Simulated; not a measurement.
# Single-point calculation, with input and output: C₂H₂AlO (charge +1)

C₂H₂AlO, charge +1, computed with RKS r2SCAN-D4/def2-TZVPP.

The geometry comes from this level: PBE0-D4/def2-TZVP.

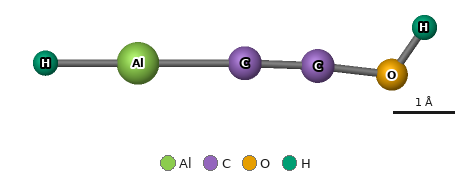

The structure as given in the input (ball-and-stick view, seen at a tilt). Sticks mark near contacts. Bond lengths as drawn: Al–C 1.79 Å, Al–H 1.55 Å, C–C 1.22 Å, C–O 1.26 Å and H–O 0.97 Å.

**The input**
```yaml
crystal:
  periodic: [false, false, false]
  atoms:
    - {symbol: Al, position_ang: [-0.033276, 1.435606, 0.109647]}
    - {symbol: C, position_ang: [0.298168, -1.496623, 0.710025]}
    - {symbol: C, position_ang: [0.144830, -0.313367, 0.445248]}
    - {symbol: O, position_ang: [0.522191, -2.684777, 1.054846]}
    - {symbol: H, position_ang: [0.030725, -3.356730, 0.552872]}
    - {symbol: H, position_ang: [-0.189786, 2.947672, -0.183446]}
basis:
  gaussian: {orbitals: def2-TZVPP}
total_charge: 1
hamiltonian: {xc: r2scan, dispersion: d4}
```

Launch command:
```bash
dft run in.yaml --threads 2 --pin off --events-out ev --progress --plain --max-ram 4352MiB
```

**Log**
```
Functional definition: r2SCAN
  name "r2SCAN"
  cite "Furness, Kaplan, Ning, Perdew & Sun, J. Phys. Chem. Lett. 11, 8208 (2020) doi:10.1021/acs.jpclett.0c02405"
  cite "Furness, Kaplan, Ning, Perdew & Sun, J. Phys. Chem. Lett. 11, 9248 (2020) doi:10.1021/acs.jpclett.0c03077"
  parent r2scan
  parameter k0 = 0.174
  parameter k1 = 0.065
  parameter a1 = 4.9479
  exchange = r2scan_x(k0 = k0, k1 = k1, a1 = a1)
  correlation = r2scan_c
898 factors; their error is unknown
mean field evaluation 1: about -10723.7565 eV, gradient 8.6e1 eV
mean field evaluation 2: about -10618.0727 eV, gradient 1.8e2 eV
mean field evaluation 4: about -10733.8506 eV, gradient 4.7e1 eV
mean field evaluation 8: about -10739.4782 eV, gradient 1.3e-1 eV
mean field evaluation 16: about -10739.4745 eV, gradient 3.4e-4 eV
mean field -10739.47454776 eV, -394.6684101528 hartree, gradient 6.8e-5 eV, S^2 0.000000; 0 other end points of the search recorded, 0 dependent functions left out
reference -10739.47455958 eV, -394.6684105871 hartree; 17, 17 occupied and 146, 146 virtual orbitals, 898 factors
Total energy: -10739.49532698 eV, -394.6691737750 hartree
```

**Key numbers**

- outcome: converged
- total energy: −10739.4953 eV
- mean-field energy: −10739.4746 eV
- dispersion energy: −0.0208 eV
- SCF solution under orbital rotations: stable
- hardware: 2 threads of Arm Neoverse V1, 95 GiB of memory available, shared host
- wall time: 3.9 s (CPU time 6.9 s)
- peak memory: 0.17 GiB
